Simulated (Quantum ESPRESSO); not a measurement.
# HgS: crystal structure

HgS in the trigonal space group P3₂21; a = 4.034 Å and c = 9.274 Å. Cell and atoms were relaxed with LDA in Quantum ESPRESSO.

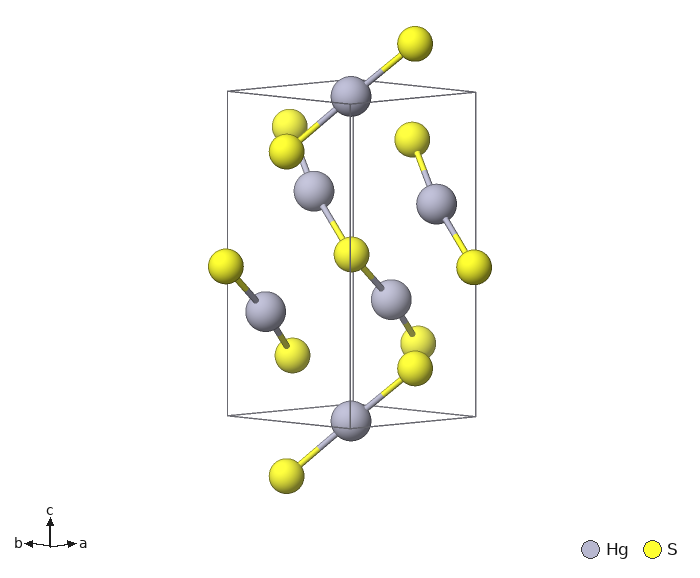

The frame is the conventional cell. Atoms beyond the cell are drawn where they complete the neighbours of those inside.

Each Hg has two S neighbours, 2.39 Å away. Each S is bound to two Hg. The bonds drawn link the atoms into chains.

With 3 formula units in a cell of 130.7 Å³ the density is 8.87 g/cm³.

The run (Quantum ESPRESSO's pw.x, cell relaxation, LDA, HgS, 6 atoms, k-mesh 6×6×4, cutoff 816.3 eV) took 4.3 min on 4 MPI ranks of AMD EPYC 9R45 (Zen 5), shared host.

[This study's Quantum ESPRESSO runs used version 7.5.]
